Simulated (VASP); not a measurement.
# A VASP study of KTlIF (revPBE): structure first, properties next, part 2 of 6

Aim: relax KTlIF, then compute properties on the relaxed cell. The cell is invented: it takes the structure of a Materials Project entry for KNaICl (space group 123 there), with some of its atoms replaced by other elements, volume scaled by an estimate. It may not be a known or stable phase.

VASP 6.6.1, plane waves and PAW; the level of theory is named at each step.

So far, gap on the k-mesh (eV): step 2 (rough relaxation of the start cell) 2.70. The relaxed cell has a = 4.796, c = 6.861 Å (conventional setting).

## Step 3: Relaxing cell and atoms (revPBE)

Level of this step: revPBE; plane waves and PAW (Tl_d, I, K_sv, F); invented cell (VASP).

Properties are meant for the cell that this level of theory prefers, so cell and atoms are relaxed first (ISIF = 3) until forces and stress are small; EDIFFG sets the threshold.

Input file INCAR:

```
SYSTEM = KTlIF
PREC = Accurate
ENCUT = 520
EDIFF = 1E-06
NELM = 100
ISMEAR = -1
SIGMA = 0.05
LREAL = .FALSE.
ALGO = Normal
GGA = RE
NBANDS = 24
LORBIT = 11
LWAVE = .FALSE.
LCHARG = .FALSE.
KPAR = 2
IBRION = 2
NSW = 60
ISIF = 3
EDIFFG = -0.01
```

Input file POSCAR:

```
KTlIF
1.0
    4.7964307763      0.0000000000      0.0000000000
    0.0000000000      4.7964307763      0.0000000000
    0.0000000000      0.0000000000      6.8606655277
Tl I K F
1 1 1 1
Direct
    0.0000000000      0.0000000000      0.0000000000
    0.5000000000      0.5000000000      0.0000000000
    0.5000000000      0.5000000000      0.5000000000
    0.0000000000      0.0000000000      0.5000000000
```

Input file KPOINTS:

```
Automatic mesh
0
Gamma
5 5 4
0 0 0
```

The projector-augmented-wave data sets are Tl_d, I, K_sv and F (PBE family, release 64).

Run with:

```console
$ mpirun -np 2 vasp_std
```

Log:

```text
[banner, memory and clock lines left out]
running    2 mpi-ranks, on    1 nodes
 distrk:  each k-point on    1 cores,    2 groups
 distr:  one band on    1 cores,    1 groups

 POSCAR found type information on POSCAR TlI K F
 POSCAR found :  4 types and       4 ions
 [... a notice as in an earlier step ...]

 LDA part: xc-table for (Slater+PW92), standard interpolation
 POSCAR, INCAR and KPOINTS ok, starting setup
 FFT: planning ... GRIDC
 FFT: planning ... GRID_SOFT
 FFT: planning ... GRID
 WAVECAR not read
 entering main loop
       N       E                     dE             d eps       ncg     rms          rms(c)
DAV:   1     0.237200354778E+03    0.23720E+03   -0.16641E+04   880   0.127E+03
DAV:   2     0.400486905983E+01   -0.23320E+03   -0.22645E+03  1008   0.308E+02
DAV:   3    -0.133793373375E+02   -0.17384E+02   -0.17328E+02  1328   0.759E+01
DAV:   4    -0.138355849113E+02   -0.45625E+00   -0.45585E+00  1208   0.945E+00
DAV:   5    -0.138473701155E+02   -0.11785E-01   -0.11784E-01  1264   0.142E+00    0.752E+00
DAV:   6    -0.118253726864E+02    0.20220E+01   -0.76292E+00  1000   0.110E+01    0.351E+00
DAV:   7    -0.117192063541E+02    0.10617E+00   -0.33055E-01  1024   0.292E+00    0.214E+00
DAV:   8    -0.116644805959E+02    0.54726E-01   -0.18588E-01  1024   0.279E+00    0.371E-01
DAV:   9    -0.116729980252E+02   -0.85174E-02   -0.33684E-02  1080   0.876E-01    0.246E-01
DAV:  10    -0.116755154210E+02   -0.25174E-02   -0.32191E-03  1008   0.298E-01    0.134E-01
DAV:  11    -0.116767749648E+02   -0.12595E-02   -0.40843E-03   976   0.328E-01    0.553E-02
DAV:  12    -0.116767656104E+02    0.93544E-05   -0.80953E-04  1104   0.115E-01    0.264E-02
DAV:  13    -0.116767725526E+02   -0.69422E-05   -0.80806E-05  1024   0.448E-02    0.923E-03
DAV:  14    -0.116767760311E+02   -0.34785E-05   -0.25171E-05  1080   0.243E-02    0.694E-03
DAV:  15    -0.116767761963E+02   -0.16524E-06   -0.25588E-06   936   0.723E-03
   1 F= -.11676776E+02 E0= -.11676776E+02  d E =-.116768E+02
 curvature:   0.00 expect dE= 0.000E+00 dE for cont linesearch  0.000E+00
 trial: gam= 0.00000 g(F)=  0.000E+00 g(S)=  0.594E-03 ort = 0.000E+00 (trialstep = 0.100E+01)
 search vector abs. value=  0.594E-03
 bond charge predicted
       N       E                     dE             d eps       ncg     rms          rms(c)
DAV:   1    -0.116817907033E+02   -0.50147E-02   -0.11681E-01   880   0.242E+00    0.454E-01
DAV:   2    -0.116780652661E+02    0.37254E-02   -0.14119E-02   888   0.746E-01    0.145E-01
DAV:   3    -0.116774293361E+02    0.63593E-03   -0.14396E-03  1080   0.259E-01    0.899E-02
DAV:   4    -0.116772842808E+02    0.14506E-03   -0.34979E-04  1416   0.113E-01    0.607E-02
DAV:   5    -0.116772670996E+02    0.17181E-04   -0.35143E-05  1528   0.356E-02    0.159E-02
DAV:   6    -0.116772634442E+02    0.36554E-05   -0.12451E-05  1440   0.222E-02    0.483E-03
DAV:   7    -0.116772632482E+02    0.19595E-06   -0.10513E-06   736   0.626E-03
   2 F= -.11677263E+02 E0= -.11677263E+02  d E =-.487052E-03
[...]
3 F= -.11677565E+02 E0= -.11677565E+02  d E =-.788862E-03
[...]
4 F= -.11677580E+02 E0= -.11677580E+02  d E =-.803960E-03
[...]
5 F= -.11677641E+02 E0= -.11677641E+02  d E =-.605359E-04
 ZBRENT: can't locate minimum, use default step
 trial-energy change:   -0.000061  1 .order   -0.000071   -0.000074   -0.000069
 step:   5.3448(harm= 19.9521)  dis= 0.00000  next Energy=   -11.678132 (dE=-0.552E-03)
 bond charge predicted
       N       E                     dE             d eps       ncg     rms          rms(c)
DAV:   1    -0.116823263946E+02   -0.46855E-02   -0.16384E-01   864   0.273E+00    0.415E-01
DAV:   2    -0.116787962516E+02    0.35301E-02   -0.10993E-02   928   0.647E-01    0.167E-01
DAV:   3    -0.116779366730E+02    0.85958E-03   -0.13833E-03  1048   0.263E-01    0.965E-02
DAV:   4    -0.116776834586E+02    0.25321E-03   -0.49671E-04  1416   0.138E-01    0.533E-02
DAV:   5    -0.116776698417E+02    0.13617E-04   -0.49217E-05  1144   0.480E-02    0.112E-02
DAV:   6    -0.116776697127E+02    0.12897E-06   -0.11312E-05  1280   0.214E-02    0.630E-03
DAV:   7    -0.116776705877E+02   -0.87493E-06   -0.26512E-06   936   0.102E-02
   6 F= -.11677671E+02 E0= -.11677671E+02  d E =-.904317E-04
 curvature:  -4.13 expect dE=-0.311E-04 dE for cont linesearch -0.264E-04
 trial: gam= 0.00000 g(F)=  0.560E-65 g(S)=  0.753E-05 ort =-0.195E-04 (trialstep = 0.214E+01)
 search vector abs. value=  0.753E-05
 reached required accuracy - stopping structural energy minimisation
```

It took 95 s on 2 MPI ranks of Intel Xeon Platinum 8259CL at 2.50GHz (Skylake/Cascade Lake), shared host; peak memory 0.61 GiB.

OUTCAR, selected parts (step 3):

```text
  LATTYP: Found a simple tetragonal cell.
 ALAT       =     4.7964307763
 C/A-ratio  =     1.4303689238

The static configuration has the point symmetry D_4h.

 Found     18 irreducible k-points:

   k-points           NKPTS =     18   k-points in BZ     NKDIM =     18   number of bands    NBANDS=     24

   dimension x,y,z NGX =    36 NGY =   36 NGZ =   54
   dimension x,y,z NGXF=    72 NGYF=   72 NGZF=  108

   ENCUT  =  520.0 eV  38.22 Ry    6.18 a.u.   8.92  8.92 12.76*2*pi/ulx,y,z

   NELECT =      36.0000    total number of electrons

 E-fermi :   1.1214

 k-point     1 :       0.0000    0.0000    0.0000
  band No.  band energies     occupation
    ...
     14      -1.6858      2.00000
     15      -1.6858      2.00000
     16      -0.6793      2.00000
     17      -0.5820      2.00000
     18      -0.5820      2.00000
     19       4.3028      0.00000
     20       4.5346      0.00000
     21       5.6050      0.00000
     22       5.9682      0.00000
     23       5.9682      0.00000
    ...

 k-point     2 :       0.2000    0.0000    0.0000
  band No.  band energies     occupation
    ...
     14      -1.5145      2.00000
     15      -1.1077      2.00000
     16      -0.7125      2.00000
     17      -0.6253      2.00000
     18      -0.5948      2.00000
     19       4.1859      0.00000
     20       4.2680      0.00000
     21       4.8871      0.00000
     22       5.0103      0.00000
     23       6.5095      0.00000
    ...

  Total        0.0047742      0.0047742      0.0240605      0.0000000      0.0000000      0.0000000
  in kB        0.0482171      0.0482171      0.2430012      0.0000000      0.0000000      0.0000000
  external PRESSURE =       0.1131451 kB  Pullay stress =       0.0000000 kB

  energy-cutoff  :      520.00
  volume of cell :      158.64
      direct lattice vectors                 reciprocal lattice vectors
     4.822373169 -0.000000000 -0.000000000     0.207366781  0.000000000  0.000000000
    -0.000000000  4.822373169 -0.000000000     0.000000000  0.207366781  0.000000000
    -0.000000000 -0.000000000  6.821596616     0.000000000  0.000000000  0.146593247

 POSITION                                       TOTAL-FORCE (eV/Angst)
 -----------------------------------------------------------------------------------
      0.00000     -0.00000     -0.00000         0.000000      0.000000      0.000000
      2.41119      2.41119     -0.00000         0.000000      0.000000      0.000000
      2.41119      2.41119      3.41080        -0.000000     -0.000000      0.000000
     -0.00000     -0.00000      3.41080        -0.000000     -0.000000      0.000000
 -----------------------------------------------------------------------------------
    total drift:                                0.000000      0.000000      0.000000

  FREE ENERGIE OF THE ION-ELECTRON SYSTEM (eV)
  ---------------------------------------------------
  free  energy   TOTEN  =       -11.6776705877 eV

  energy  without entropy=      -11.6776705877  energy(sigma->0) =      -11.67767059

 total charge
# of ion       s       p       d       tot
------------------------------------------
    1        1.319   0.137   9.668  11.125
    2        1.504   2.838   0.007   4.349
    3        1.954   5.602   0.013   7.569
    4        1.734   4.291   0.000   6.025
--------------------------------------------------
tot          6.512  12.868   9.688  29.068

[... 2 parts as in an earlier step ...]

[... 7 further parts left out ...]
```

CONTCAR:

```
KTlIF
   1.00000000000000
     4.8223731690223719   -0.0000000000000000   -0.0000000000000000
    -0.0000000000000000    4.8223731690223719   -0.0000000000000000
    -0.0000000000000000   -0.0000000000000000    6.8215966159179402
  Tl              I               K               F
     1     1     1     1
Direct
     0.0000000000000000    0.0000000000000000    0.0000000000000000
     0.5000000000000000    0.5000000000000000    0.0000000000000000
     0.5000000000000000    0.5000000000000000    0.5000000000000000
     0.0000000000000000    0.0000000000000000    0.5000000000000000
```

Relaxation path:

```
step  energy less that of the first step (eV)  largest force (eV/Å)  pressure (GPa)  volume (Å³)
   1                                   0.0000                0.0000            0.09       157.83
   2                                  -0.0005                0.0000            0.05       158.35
   3                                  -0.0008                0.0000           -0.01       159.05
   4                                  -0.0008                0.0000           -0.03       159.23
   5                                  -0.0009                0.0000           -0.02       159.08
   6                                  -0.0009                0.0000            0.01       158.64
```

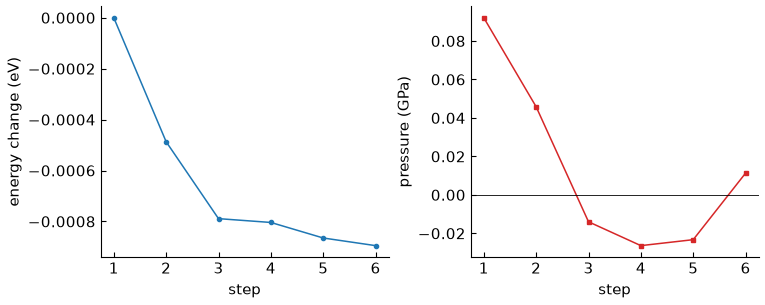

Energy and pressure along the relaxation.

```
conventional cell, symmetrised  before  after  change
                         a (Å)   4.796  4.822  +0.5 %
                         b (Å)   4.796  4.822  +0.5 %
                         c (Å)   6.861  6.822  -0.6 %
              volume (Å³/atom)   39.46  39.66  +0.5 %
```

The relaxed structure:

```
Tl I K F
1.0
     4.82237    0.00000    0.00000
     0.00000    4.82237    0.00000
     0.00000    0.00000    6.82160
Tl I K F
1 1 1 1
Cartesian
  0.0000 0.0000 0.0000
  2.4112 2.4112 0.0000
  2.4112 2.4112 3.4108
  0.0000 0.0000 3.4108
```

This step gave:

```yaml
irreducible_k_points: 18
free_energy_toten: -11.68 eV
fermi_energy: 1.121 eV
pressure: 0.01131 GPa
valence_top_at_k: 0.4, 0, 0.5
conduction_bottom_at_k: 0.4, 0, 0
least_direct_gap_at_k: 0.4, 0, 0.5
scf_cycles_over_all_ionic_steps: 47
gap_on_the_k_mesh: 3.095 eV
least_direct_gap_on_the_k_mesh: 3.109 eV
```

It ends with forces that vanish by symmetry and a pressure of 0.01 GPa.

## Step 4: Single point with fields (revPBE)

A single point on the relaxed cell gives a clean self-consistent state, with density, ELF and potential written out.

Changes to INCAR since step 3:

```diff
@@ -13,7 +13,5 @@
 LWAVE = .FALSE.
-LCHARG = .FALSE.
-KPAR = 2
-IBRION = 2
-NSW = 60
-ISIF = 3
-EDIFFG = -0.01
+LCHARG = .TRUE.
+ISIF = 2
+LELF = .TRUE.
+LVHAR = .TRUE.
```

Input file POSCAR:

```
KTlIF
1.0
    4.8223731690      0.0000000000      0.0000000000
    0.0000000000      4.8223731690      0.0000000000
    0.0000000000      0.0000000000      6.8215966159
Tl I K F
1 1 1 1
Direct
    0.0000000000      0.0000000000      0.0000000000
    0.5000000000      0.5000000000      0.0000000000
    0.5000000000      0.5000000000      0.5000000000
    0.0000000000      0.0000000000      0.5000000000
```

KPOINTS is that of step 3.

Run with:

```console
$ mpirun -np 2 vasp_std
```

Log:

```text
[banner, memory and clock lines left out]
running    2 mpi-ranks, on    1 nodes
 distrk:  each k-point on    2 cores,    1 groups
 distr:  one band on    1 cores,    2 groups

 POSCAR found type information on POSCAR TlI K F
 POSCAR found :  4 types and       4 ions
 [... a notice as in an earlier step ...]

 LDA part: xc-table for (Slater+PW92), standard interpolation
 POSCAR, INCAR and KPOINTS ok, starting setup
 FFT: planning ... GRIDC
 FFT: planning ... GRID_SOFT
 FFT: planning ... GRID
 WAVECAR not read
 entering main loop
       N       E                     dE             d eps       ncg     rms          rms(c)
DAV:   1     0.227899825046E+03    0.22790E+03   -0.16530E+04   872   0.127E+03
DAV:   2     0.342468867720E+01   -0.22448E+03   -0.21905E+03  1024   0.301E+02
DAV:   3    -0.134686814574E+02   -0.16893E+02   -0.16833E+02  1312   0.745E+01
DAV:   4    -0.138447657543E+02   -0.37608E+00   -0.37563E+00  1256   0.911E+00
DAV:   5    -0.138559636486E+02   -0.11198E-01   -0.11198E-01  1272   0.127E+00    0.751E+00
DAV:   6    -0.118268922149E+02    0.20291E+01   -0.76571E+00  1016   0.111E+01    0.351E+00
DAV:   7    -0.117199854459E+02    0.10691E+00   -0.33031E-01  1008   0.294E+00    0.214E+00
DAV:   8    -0.116655565598E+02    0.54429E-01   -0.18499E-01  1000   0.280E+00    0.374E-01
DAV:   9    -0.116742306058E+02   -0.86740E-02   -0.33812E-02  1088   0.878E-01    0.242E-01
DAV:  10    -0.116767911282E+02   -0.25605E-02   -0.31871E-03  1016   0.297E-01    0.133E-01
DAV:  11    -0.116780595577E+02   -0.12684E-02   -0.39194E-03  1016   0.321E-01    0.542E-02
DAV:  12    -0.116780526831E+02    0.68745E-05   -0.78447E-04  1064   0.113E-01    0.263E-02
DAV:  13    -0.116780588094E+02   -0.61263E-05   -0.83606E-05  1016   0.450E-02    0.832E-03
DAV:  14    -0.116780625977E+02   -0.37883E-05   -0.22963E-05  1072   0.233E-02    0.681E-03
DAV:  15    -0.116780627324E+02   -0.13471E-06   -0.22668E-06   936   0.687E-03
   1 F= -.11678063E+02 E0= -.11678063E+02  d E =-.918077E-11
```

Elapsed: 29 s, on 2 MPI ranks; peak memory 0.43 GiB.

Parts of OUTCAR (step 4):

```text
  LATTYP: Found a simple tetragonal cell.
 ALAT       =     4.8223731690
 C/A-ratio  =     1.4145725303

The static configuration has the point symmetry D_4h.

 Found     18 irreducible k-points:

   ENCUT  =  520.0 eV  38.22 Ry    6.18 a.u.   8.97  8.97 12.68*2*pi/ulx,y,z

   NELECT =      36.0000    total number of electrons

 E-fermi :   1.1217

 k-point     1 :       0.0000    0.0000    0.0000
  band No.  band energies     occupation
    ...
     14      -1.6863      2.00000
     15      -1.6863      2.00000
     16      -0.6787      2.00000
     17      -0.5814      2.00000
     18      -0.5814      2.00000
     19       4.3031      0.00000
     20       4.5344      0.00000
     21       5.6049      0.00000
     22       5.9678      0.00000
     23       5.9678      0.00000
    ...

 k-point     2 :       0.2000    0.0000    0.0000
  band No.  band energies     occupation
    ...
     14      -1.5150      2.00000
     15      -1.1081      2.00000
     16      -0.7119      2.00000
     17      -0.6247      2.00000
     18      -0.5942      2.00000
     19       4.1857      0.00000
     20       4.2679      0.00000
     21       4.8871      0.00000
     22       5.0098      0.00000
     23       6.5094      0.00000
    ...

  Total        0.0063950      0.0063950      0.0257688      0.0000000      0.0000000      0.0000000
  in kB        0.0645864      0.0645864      0.2602537      0.0000000      0.0000000      0.0000000
  external PRESSURE =       0.1298088 kB  Pullay stress =       0.0000000 kB

  energy-cutoff  :      520.00
  volume of cell :      158.64
      direct lattice vectors                 reciprocal lattice vectors
     4.822373169  0.000000000  0.000000000     0.207366781  0.000000000  0.000000000
     0.000000000  4.822373169  0.000000000     0.000000000  0.207366781  0.000000000
     0.000000000  0.000000000  6.821596616     0.000000000  0.000000000  0.146593247

 POSITION                                       TOTAL-FORCE (eV/Angst)
 -----------------------------------------------------------------------------------
      0.00000      0.00000      0.00000         0.000000      0.000000      0.000000
      2.41119      2.41119      0.00000         0.000000      0.000000      0.000000
      2.41119      2.41119      3.41080         0.000000      0.000000      0.000000
      0.00000      0.00000      3.41080         0.000000      0.000000      0.000000
 -----------------------------------------------------------------------------------
    total drift:                                0.000000      0.000000      0.000000

  FREE ENERGIE OF THE ION-ELECTRON SYSTEM (eV)
  ---------------------------------------------------
  free  energy   TOTEN  =       -11.6780627324 eV

  energy  without entropy=      -11.6780627324  energy(sigma->0) =      -11.67806273

[... 5 parts as in an earlier step ...]

[... 6 further parts left out ...]
```

This step gave:

```
SCF cycles                     : 15
Fermi energy                   : 1.122 eV
pressure                       : 0.01298 GPa
least direct gap on the k-mesh : 3.108 eV
```

Valence electrons inside each PAW sphere by angular momentum. Sphere charges, by row:

```
atom  s (e)  p (e)  d (e)  tot (e)
 Tl1  1.319  0.137  9.668    11.12
  I2  1.504  2.838  0.007    4.349
  K3  1.954  5.602  0.013    7.569
  F4  1.734  4.291      0    6.025
```

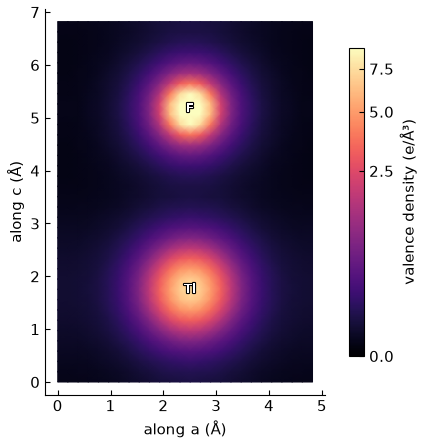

Valence density in the ac plane at fractional y = 0.000, with atoms of Tl and F within 0.2 Å of it. It is the smooth field of the valence electrons, not physical close to the nuclei. The map starts off the cell's origin, so that atoms lie inside it. The colour scale is stretched toward low values.

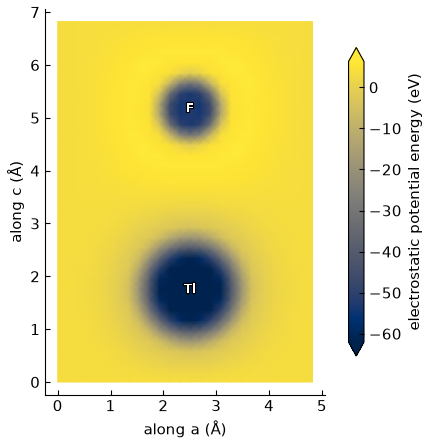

Electrostatic potential energy in the ac plane at fractional y = 0.000, with atoms of Tl and F within 0.2 Å of it. With pseudopotentials it is smooth inside the atoms' cores, unlike the true potential. The map starts off the cell's origin, so that atoms lie inside it.

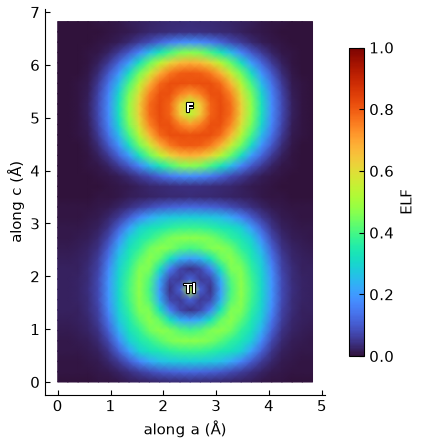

ELF in the ac plane at fractional y = 0.000, with atoms of Tl and F within 0.2 Å of it. It is the smooth field of the valence electrons, not physical close to the nuclei. The map starts off the cell's origin, so that atoms lie inside it.

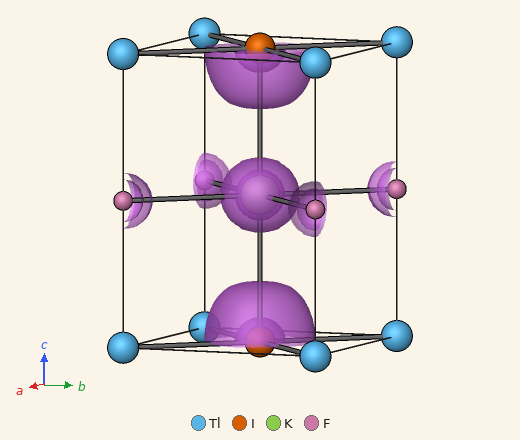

Surface of ELF = 0.81.

In this run the pressure is 0.01 GPa, small enough to go on.

[end of part 2 of 6]

[Lines on the potential files, build, host, timing and source positions are cut from VASP's logs without a mark.]

[Logs are printed without paths, hosts, clocks, repeated set-up lines and the standing remarks that a program may print on its own settings, such as how far it seeks lower states.]

[Hosts, paths, dates, database ids (printed as entryN), source tags and the programs' standing remarks are cut or masked in the printed files.]

[A measured line is paired with the nearest computed mode of its activity, which favours agreement.]

[In band tables of VASP the shares of atoms and orbitals are scaled to a sum of 1 inside the atoms' spheres.]
